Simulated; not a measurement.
Geometry relaxation of Ga2SiAs2 (part 1 of 2)

Ga2SiAs2 (slab, 5 atoms in the cell), computed with DFT PBE, scalar-relativistic, plane waves, PAW, PAW set soft_1, spin-polarised.

The structure derives from an entry of the Crystallography Open Database. The input holds or restrains some coordinates. Forces given for the steps count only the free coordinates. Figures and captions count atoms from 1; the log counts them from 0 in places.

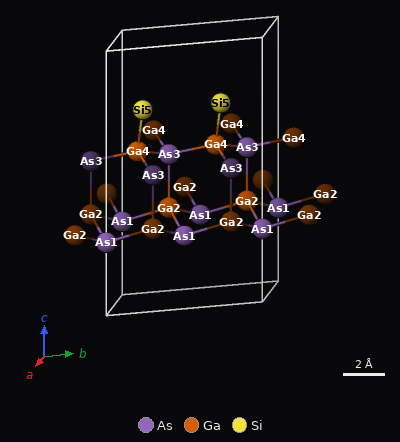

The starting structure (ball-and-stick view of the 1 × 2 repeat of the cell, with the vacuum cut short, seen slightly off an axis; neighbours outside the cell are drawn fainter; atoms are numbered from 1 in the order of the input). An atom can appear more than once, as a periodic image. Near neighbours in the periodic cell (some may lie outside the picture): As has 3 Ga at 2.49 Å; Ga has 4 As at 2.49 to 2.73 Å; As has 4 Ga at 2.42 to 2.73 Å; Ga has 3 As at 2.42 Å and 1 Si at 2.44 Å; Si has 1 Ga at 2.44 Å.

Input:
```yaml
crystal:
  lattice:
    - [4.062960926, 0.0, 0.0]
    - [-2.031480463, 3.5186273765, 0.0]
    - [0.0, 0.0, 19.6715433583]
  atoms:
    - { symbol: As, position: [0.0, 0.0, 0.203339409] }
    - { symbol: Ga, position: [0.3333333333, 0.6666666667, 0.2454992137] }
    - { symbol: As, position: [0.3333333333, 0.6666666667, 0.3841855388] }
    - { symbol: Ga, position: [0.6666666667, 0.3333333333, 0.4153991992] }
    - { symbol: Si, position: [0.8888888889, 0.4444444444, 0.5330002501], spin: 2.0 }
basis:
  ecutwfc: 420
kpoints:
  mp_grid: { grid: [9, 9, 1] }
hamiltonian:
  xc: pbe
  pseudopotentials: { kind: paw, paw: { folder: soft_1 } }
scf:
  occupations: { method: gaussian, width: 0.05 }
output:
  forces: true
  eigenvalues: true
  populations: true
  write_density: true
  write_potential: true
  elf: true
  volumetric_format: npy
magnetization:
  spin_polarized: true
relax:
  adjacent_minimum: "off"
  f_tol: 0.025
  max_steps: 16
  constraints: [{ sites: [0, 1, 2, 3] }, { sites: [4], fix: xy }]
efield:
  axis: 3
  dipole_correction: true
  ramp_width: 0.04
```

Hardware: 2 threads of Arm Neoverse N1, 98 GiB of memory available, shared host.

Launched with:
```bash
dft run input.yaml --threads 2 --pin off --max-ram 6144MiB --backend cpu --events-out ev --progress --plain --runs-dir out
```

The program's output:
```
Engine: dft, aarch64-unknown-linux-gnu
Pseudopotentials: kind: paw
Pseudopotential: As, paw, valence charge 15, recommended cutoff 420 eV (normal), [file]
Pseudopotential: Ga, paw, valence charge 13, recommended cutoff 420 eV (normal), [file]
Pseudopotential: Si, paw, valence charge 4, recommended cutoff 420 eV (normal), [file]
Functional definition: PBE
  parameter kappa = 0.804
  parameter beta = 0.06672455060314922
  exchange = pbe_x(kappa = kappa, mu = beta*pi^2/3)
  correlation = pbe_c(beta = beta)
Crystal: 5 atoms, lattice volume = 281.225 Å³
Basis set: ecut = 420 eV, 5501 PW (Γ), exchange–correlation on 60×60×270 points (8 copies of the dense FFT grid, shifted against one another)
Bands: 38, of which v1, the nominal top of the filled ones, is band 30 counted from 1 (29 counted from 0)
Symmetry: 2 space group operations
k-points: 25 of 81 (time reversal used)
Non-local potential: As, projectors of the file, l = 0: 2, l = 1: 2, l = 2: 3, l = 3: 1
Non-local potential: Ga, projectors of the file, l = 0: 2, l = 1: 2, l = 2: 3, l = 3: 1
Non-local potential: Si, projectors of the file, l = 0: 2, l = 1: 2, l = 2: 1
PAW form: soft (Blöchl's): semilocal exchange-correlation on the pseudo side does not see the compensation charge
PAW one-centre angular grid: As, 590 points (default); XC on 64 Gauss nodes
PAW one-centre angular grid: Ga, 590 points (default); XC on 64 Gauss nodes
PAW one-centre angular grid: Si, 110 points (default); XC on 64 Gauss nodes
Initial density: superposition of atomic densities (neutral atoms: chi_scale 0, normalization atom)
Starting moments: Σ|m| = 2 μB on 1 of 5 sites
Initial wavefunctions: pseudopotential atomic-orbital guess
Functional: x = pbe(κ = 0.804, μ = 0.2195149727645171), c = pbe(β = 0.06672455060314922)
SCF iter   1: F=—  HF=-17911.976897 eV  |F-HF|=—  |Δ(HF+E_count)|=         —  Δρ=1.56e-2 (↑1.56e-2 ↓1.18e-2)  dr2=6.10e0  dr2_m=1.59e-1  M=0.965 μB ∫|m|=0.975 μB  β_m=0.30  ethr=3.10e-3  p=0.000 e·Å  D=3.12e-6 V/Å  ΔV_dip=-0.00 eV  dr2_dipole=2.83e0  V_vac-E_F(+/−)=5.73/5.73 eV  ⟨swp⟩=7.3  Hψ=8732  notcnv=0  defer=4
efield: sawtooth ramp at fractional position 0.8482 (placed from the atoms, in the widest stretch of the axis that holds none; the zero of the levels goes with the place), width 0.0400; the density the first Hamiltonian is built on has a dipole p = 0.000 e·Å; the dipole correction subtracts the counter field D = 3.12e-6 V/Å, which shifts the + side's vacuum level by -0.00 eV against the − side's; the planar-averaged density in the ramp window peaks in size at 7.2e-6 e/Å³
preconditioner: auto → LDOS  [metal: Δε(μ)=0.006 eV  Ē_g=12.917 eV  σ=0.050 eV  W_gap=0.06  n_scr=54 (ndim 8)  ℏωp=14.0 eV  f_vac=0.497  D(μ)=4.42/eV (n_scr^D=10)]
spin=Collinear: LDOS preconditioning applied to the charge; magnetization (m = ρ↑ − ρ↓) channel mixes plain (no charge-response kernel on spin).
SCF iter   2: F=—  HF=-17911.840537 eV  |F-HF|=—  |Δ(HF+E_count)|=   1.36e-1  Δρ=1.17e-2 (↑1.17e-2 ↓8.80e-3)  dr2=3.79e0  dr2_m=1.00e-1  M=0.775 μB ∫|m|=0.806 μB  β_m=0.30  ethr=3.10e-3  p=0.005 e·Å  D=3.43e-3 V/Å  ΔV_dip=-0.07 eV  dr2_dipole=1.89e0  V_vac-E_F(+/−)=5.62/5.69 eV  ⟨swp⟩=2.0  Hψ=2523  notcnv=0  defer=151  κ⁻¹=1.0e0(r=1)
SCF iter   3: F=—  HF=-17911.719612 eV  |F-HF|=—  |Δ(HF+E_count)|=   1.21e-1  Δρ=6.16e-3 (↑6.16e-3 ↓5.96e-3)  dr2=6.42e-1  dr2_m=4.44e-2  M=0.722 μB ∫|m|=0.814 μB  β_m=0.30  ethr=3.10e-3  p=0.036 e·Å  D=2.29e-2 V/Å  ΔV_dip=-0.45 eV  dr2_dipole=1.48e-1  V_vac-E_F(+/−)=5.02/5.47 eV  ⟨swp⟩=3.0  Hψ=2567  notcnv=0  defer=151  κ⁻¹=4.4e-3(r=2)
SCF iter   4: F=—  HF=-17911.719206 eV  |F-HF|=—  |Δ(HF+E_count)|=   4.06e-4  Δρ=4.56e-3 (↑4.56e-3 ↓3.13e-3)  dr2=3.63e-1  dr2_m=3.20e-2  M=0.612 μB ∫|m|=0.681 μB  β_m=0.30  ethr=1.07e-3  p=0.032 e·Å  D=2.08e-2 V/Å  ΔV_dip=-0.41 eV  dr2_dipole=2.09e-1  V_vac-E_F(+/−)=5.14/5.55 eV  ⟨swp⟩=2.2  Hψ=2550  notcnv=0  defer=155  κ⁻¹=2.5e-3(r=3)
SCF iter   5: F=—  HF=-17911.737150 eV  |F-HF|=—  |Δ(HF+E_count)|=   1.79e-2  Δρ=3.16e-3 (↑3.16e-3 ↓2.96e-3)  dr2=9.25e-3  dr2_m=2.10e-2  M=0.511 μB ∫|m|=0.615 μB  β_m=0.30  ethr=6.05e-4  p=0.050 e·Å  D=3.20e-2 V/Å  ΔV_dip=-0.63 eV  dr2_dipole=6.51e-4  V_vac-E_F(+/−)=4.88/5.51 eV  ⟨swp⟩=2.0  Hψ=1993  notcnv=0  defer=155  κ⁻¹=3.1e-4(r=4)
SCF iter   6: F=—  HF=-17911.759874 eV  |F-HF|=—  |Δ(HF+E_count)|=   2.27e-2  Δρ=2.50e-3 (↑2.50e-3 ↓2.33e-3)  dr2=3.47e-3  dr2_m=1.45e-2  M=0.443 μB ∫|m|=0.547 μB  β_m=0.30  ethr=1.54e-5  p=0.051 e·Å  D=3.30e-2 V/Å  ΔV_dip=-0.65 eV  dr2_dipole=6.97e-4  V_vac-E_F(+/−)=4.86/5.51 eV  ⟨swp⟩=2.0  Hψ=3060  notcnv=0  defer=155  κ⁻¹=7.5e-5(r=5)
SCF iter   7: F=—  HF=-17911.776673 eV  |F-HF|=—  |Δ(HF+E_count)|=   1.68e-2  Δρ=2.03e-3 (↑1.96e-3 ↓2.03e-3)  dr2=3.22e-3  dr2_m=1.02e-2  M=0.381 μB ∫|m|=0.488 μB  β_m=0.30  ethr=5.78e-6  p=0.055 e·Å  D=3.51e-2 V/Å  ΔV_dip=-0.69 eV  dr2_dipole=1.47e-3  V_vac-E_F(+/−)=4.80/5.49 eV  ⟨swp⟩=2.0  Hψ=2113  notcnv=0  defer=155  κ⁻¹=7.9e-6(r=6)
SCF iter   8: F=—  HF=-17911.788385 eV  |F-HF|=—  |Δ(HF+E_count)|=   1.17e-2  Δρ=1.67e-3 (↑1.60e-3 ↓1.67e-3)  dr2=1.55e-3  dr2_m=6.86e-3  M=0.343 μB ∫|m|=0.442 μB  β_m=0.30  ethr=5.37e-6  p=0.054 e·Å  D=3.48e-2 V/Å  ΔV_dip=-0.69 eV  dr2_dipole=8.15e-4  V_vac-E_F(+/−)=4.80/5.48 eV  ⟨swp⟩=2.0  Hψ=2087  notcnv=0  defer=155  κ⁻¹=1.9e-6(r=7)
SCF iter   9: F=—  HF=-17911.796343 eV  |F-HF|=—  |Δ(HF+E_count)|=   7.96e-3  Δρ=1.33e-3 (↑1.31e-3 ↓1.33e-3)  dr2=4.26e-4  dr2_m=4.48e-3  M=0.320 μB ∫|m|=0.407 μB  β_m=0.74  ethr=2.58e-6  p=0.053 e·Å  D=3.43e-2 V/Å  ΔV_dip=-0.68 eV  dr2_dipole=1.67e-4  V_vac-E_F(+/−)=4.80/5.47 eV  ⟨swp⟩=2.0  Hψ=2176  notcnv=0  defer=155
Mixer restart at iter 9: flushing history
spin-set hold released at iteration 9 (site moments contracting): the magnetisation degrees of freedom join the quasi-Newton model from the next iteration; the mixer history was flushed
SCF iter  10: F=—  HF=-17911.807969 eV  |F-HF|=—  |Δ(HF+E_count)|=   1.16e-2  Δρ=8.11e-4 (↑7.42e-4 ↓8.11e-4)  dr2=1.37e-3  dr2_m=1.52e-3  M=0.259 μB ∫|m|=0.327 μB  β_m=0.54  ethr=7.11e-7  p=0.053 e·Å  D=3.42e-2 V/Å  ΔV_dip=-0.67 eV  dr2_dipole=6.28e-4  V_vac-E_F(+/−)=4.80/5.47 eV  ⟨swp⟩=2.9  Hψ=2407  notcnv=0  defer=155
density mixer auto → msr1: a metal under ldos (density of states about μ 0.77 of a free-electron gas's, 54 screened modes)
SCF iter  11: F=—  HF=-17911.811625 eV  |F-HF|=—  |Δ(HF+E_count)|=   3.66e-3  Δρ=6.36e-4 (↑5.52e-4 ↓6.36e-4)  dr2=1.32e-3  dr2_m=8.90e-4  M=0.207 μB ∫|m|=0.267 μB  β_m=0.77  ethr=7.11e-7  p=0.052 e·Å  D=3.37e-2 V/Å  ΔV_dip=-0.66 eV  dr2_dipole=6.85e-4  V_vac-E_F(+/−)=4.80/5.47 eV  ⟨swp⟩=2.0  Hψ=2352  notcnv=0  defer=156
SCF iter  12: F=—  HF=-17911.818150 eV  |F-HF|=—  |Δ(HF+E_count)|=   6.52e-3  Δρ=4.02e-4 (↑3.56e-4 ↓4.02e-4)  dr2=3.28e-4  dr2_m=3.65e-4  M=0.066 μB ∫|m|=0.107 μB  β_m=0.88  ethr=7.11e-7  p=0.051 e·Å  D=3.25e-2 V/Å  ΔV_dip=-0.64 eV  dr2_dipole=1.93e-4  V_vac-E_F(+/−)=4.81/5.45 eV  ⟨swp⟩=3.0  Hψ=2681  notcnv=0  defer=156
SCF iter  13: F=—  HF=-17911.820107 eV  |F-HF|=—  |Δ(HF+E_count)|=   1.96e-3  Δρ=2.36e-4 (↑2.24e-4 ↓2.36e-4)  dr2=6.63e-4  dr2_m=1.15e-4  M=-0.030 μB ∫|m|=0.033 μB  β_m=0.81  ethr=5.47e-7  p=0.048 e·Å  D=3.11e-2 V/Å  ΔV_dip=-0.61 eV  dr2_dipole=3.59e-4  V_vac-E_F(+/−)=4.83/5.44 eV  ⟨swp⟩=3.0  Hψ=3476  notcnv=0  defer=156
SCF iter  14: F=—  HF=-17911.820501 eV  |F-HF|=—  |Δ(HF+E_count)|=   3.94e-4  Δρ=9.99e-5 (↑9.99e-5 ↓9.96e-5)  dr2=1.02e-4  dr2_m=2.30e-5  M=-0.013 μB ∫|m|=0.014 μB  β_m=0.91  ethr=5.47e-7  p=0.049 e·Å  D=3.15e-2 V/Å  ΔV_dip=-0.62 eV  dr2_dipole=5.22e-5  V_vac-E_F(+/−)=4.83/5.45 eV  ⟨swp⟩=2.0  Hψ=2280  notcnv=0  defer=159
SCF iter  15: F=—  HF=-17911.820587 eV  |F-HF|=—  |Δ(HF+E_count)|=   8.61e-5  Δρ=4.14e-5 (↑4.14e-5 ↓4.08e-5)  dr2=3.76e-6  dr2_m=3.24e-6  M=0.002 μB ∫|m|=0.010 μB  β_m=0.75  ethr=2.60e-8  p=0.049 e·Å  D=3.17e-2 V/Å  ΔV_dip=-0.62 eV  dr2_dipole=5.16e-8  V_vac-E_F(+/−)=4.83/5.45 eV  ⟨swp⟩=19.9  Hψ=18717  notcnv=0
SCF iter  16: F=—  HF=-17911.820593 eV  |F-HF|=—  |Δ(HF+E_count)|=   5.35e-6  Δρ=2.94e-5 (↑2.92e-5 ↓2.94e-5)  dr2=1.07e-6  dr2_m=2.16e-6  M=0.003 μB ∫|m|=0.007 μB  β_m=0.80  ethr=6.26e-9  p=0.049 e·Å  D=3.17e-2 V/Å  ΔV_dip=-0.62 eV  dr2_dipole=4.70e-7  V_vac-E_F(+/−)=4.83/5.45 eV  ⟨swp⟩=13.5  Hψ=17768  notcnv=0
SCF iter  17: F=—  HF=-17911.820605 eV  |F-HF|=—  |Δ(HF+E_count)|=   1.27e-5  Δρ=6.66e-6 (↑6.66e-6 ↓5.22e-6)  dr2=1.69e-7  dr2_m=7.73e-8  M=-0.000 μB ∫|m|=0.001 μB  β_m=0.87  ethr=1.79e-9  p=0.049 e·Å  D=3.17e-2 V/Å  ΔV_dip=-0.62 eV  dr2_dipole=7.93e-8  V_vac-E_F(+/−)=4.83/5.45 eV  ⟨swp⟩=14.1  Hψ=17384  notcnv=0
SCF iter  18: F=—  HF=-17911.820606 eV  |F-HF|=—  |Δ(HF+E_count)|=   4.07e-7  Δρ=2.56e-6 (↑2.31e-6 ↓2.56e-6)  dr2=9.48e-9  dr2_m=1.36e-8  M=-0.000 μB ∫|m|=0.001 μB  β_m=0.84  ethr=2.81e-10  p=0.049 e·Å  D=3.17e-2 V/Å  ΔV_dip=-0.62 eV  dr2_dipole=3.14e-10  V_vac-E_F(+/−)=4.83/5.45 eV  ⟨swp⟩=11.6  Hψ=14193  notcnv=0
SCF iter  19: F=-17911.820606 eV  HF=-17911.820606 eV  |F-HF|=1.28e-9  |Δ(HF+E_count)|=   7.62e-8  Δρ=7.96e-7 (↑7.42e-7 ↓7.96e-7)  dr2=1.69e-9  dr2_m=1.30e-9  M=-0.000 μB ∫|m|=0.000 μB  ethr=1.58e-11  p=0.049 e·Å  D=3.17e-2 V/Å  ΔV_dip=-0.62 eV  dr2_dipole=2.94e-11  V_vac-E_F(+/−)=4.83/5.45 eV  ⟨swp⟩=10.3  Hψ=12685  notcnv=0
WARN: the starting moments were not kept: the SCF closed with an absolute magnetisation of 1.8e-4 μB, where they sum to 2 μB in size (1 site). That is at most 0.1 of that sum. Measured as dr2_m measures the in/out step, that magnetisation stands 1.8e-9 eV from none, at or under the dr2_threshold of 1.6e-5 eV: it is no larger than a step whose dr2_m would equal this threshold. The system may hold no moment; this SCF shows only that its start led to no more than that. To try another start: raise the starting moments (crystal.atoms[].spin, magnetization.per_species, magnetization.initial_magnetization, or on a non-collinear deck that types none of these the spinor_matrix: blocks that start its atoms; where the total moment is fixed, keep their sum and leave initial_magnetization as it is; typed ones take the place of any that the run laid by itself, positive ones on a crystal's lanthanoids without a Hubbard term where scf.initial_density.shell_occupations: [] is typed) or, if the notice of its spin-set hold's release reads "site moments contracting" or "site moments show no strong build", lengthen the hold (scf.mixing.spin_hold: { on: { confirm: 4 } }). Each may lead to a state that holds a moment. A second SCF, from the converged charge density, with the starting moments and any scf.initial_density.shell_occupations laid on it anew, would have followed, and was not run: the deck does not ask for one (magnetization.retry_lost_moments is false, the default). To let it run, set magnetization.retry_lost_moments: true and run the deck again, where that key's refused combinations let it; where memory then withholds it, that run's warning says so.
SCF 1 converged in 19 iterations: F = -17911.820606 eV  dr2 = 1.69e-9
  greatest PAW one-centre occupation: 0.999 electrons in one spin orbital (limit 2), on the As atom at site 2 (counted from 0), in its partial waves of l = 2
relax step   1: F+E_penalty+E_count = -17911.82060590 eV  Δ(F+E_penalty+E_count) = +0.000e0 eV  max|allowed force component| = 2.648e-2 eV/Å  Δτ_max = 0.0000 Å  (19 SCF iters, dr2 threshold 1.56e-5 eV, accepted)
Initial density: handed on by an earlier stage of this run
Starting moments: Σ|m| = 2 μB on 1 of 5 sites; this step starts from the density that it was given
Initial wavefunctions: those handed on with the density
iter 1 solved again at ethr=7.28e-8 eV; its pass at ethr=3.10e-3 eV (dr2=4.37e-5 eV) is discarded
```
